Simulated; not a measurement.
## MgO (Periclase, Fm-3m): free strain along [111] against strain, fitted and tested on a withheld row

The database entry behind the starting cell differs from later determinations by our own check (about 0.1 % long), so it need not match the best structure at ambient conditions.

System: MgO (Periclase, Fm-3m), 1 O and 1 Mg in the cell. From the study “MgO (Periclase, Fm-3m): modes against biaxial strain in the (111) plane”.

Method: DFT LDA, scalar-relativistic, plane waves, PAW; PAW set soft_1. Settings shared by all rows: cutoff 420 eV. The PAW files were made for PBE; the program adapts parts of them to the functional of the run, but their partial waves stay those of PBE, an approximation that was not tested in this session. Only the zone centre was solved, so an instability at another wavevector cannot show here.

Stress is positive in compression; energies are extrapolated to zero smearing, and E0 is that at rest; the axis is the normal of the plane; the edges not held and the atoms are relaxed in each cell.

Computed values, one withheld:

| strain (%) | free strain along [111] (%) |
| --- | --- |
| -4 | 1.492 |
| -3 | 1.117 |
| -2 | 0.743 |
| -1 | 0.370 |
| 0 | 0.000 |
| 1 | ? |
| 2 | -0.753 |
| 3 | -1.133 |
| 4 | -1.519 |

Q: What free strain along [111] should the row at strain = 1 % hold? Fit a suitable law to the other rows.

**Law.** A free edge answers a strain in proportion at first, so a cubic holds the ratio and its change. In symbols, y = c0 + c1 x + c2 x² + c3 x³, both in %, with free strain along [111] in %.

**Fit.** Least squares on 8 rows gives c0 = -0.0014977, c1 = -0.37308, c2 = -7.5096e-4 and c3 = -2.0722e-4.

| strain (%) | computed | fit | computed − fit |
| --- | --- | --- | --- |
| -4 | 1.492 | 1.4921 | -0.0001 |
| -3 | 1.117 | 1.1166 | 0.0004 |
| -2 | 0.743 | 0.7433 | -0.0003 |
| -1 | 0.370 | 0.3710 | -0.0010 |
| 0 | 0.000 | -0.0015 | 0.0015 |
| 2 | -0.753 | -0.7523 | -0.0007 |
| 3 | -1.133 | -1.1331 | 0.0001 |
| 4 | -1.519 | -1.5191 | 0.0001 |

At zero strain the ratio is −c1 = 0.373, the biaxial relaxation ratio of this plane.

**Prediction.** At strain = 1 % the law predicts -0.3755 %. The computed value is -0.376 %, within one unit of its last digit of the prediction. The row lies between fitted rows, so this is an interpolation. The miss is of the size of the rounding of the printed values.

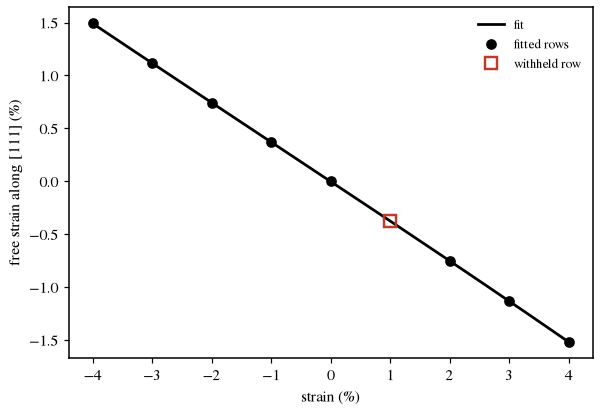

The rows, the fitted law and the withheld row.

Wall times in the study that this comes from, which may hold more runs than are used here (LDA, MgO, 2 atoms, cutoff 420 eV), all on 4 threads of Arm Neoverse V2, shared host:

| run | k-mesh | runs | wall time |
| --- | --- | --- | --- |
| cell relaxation | 10×10×10 | 1 | 1.8 s |
| cell relaxation | 12×12×12 | 9 | 0.64 to 3.6 s each |
| DFPT phonons | 12×12×12 | 9 | 3.4 to 8.6 s each |

[Hosts, paths, dates, database ids (printed as entryN), source tags and the programs' standing remarks are cut or masked in the printed files.]
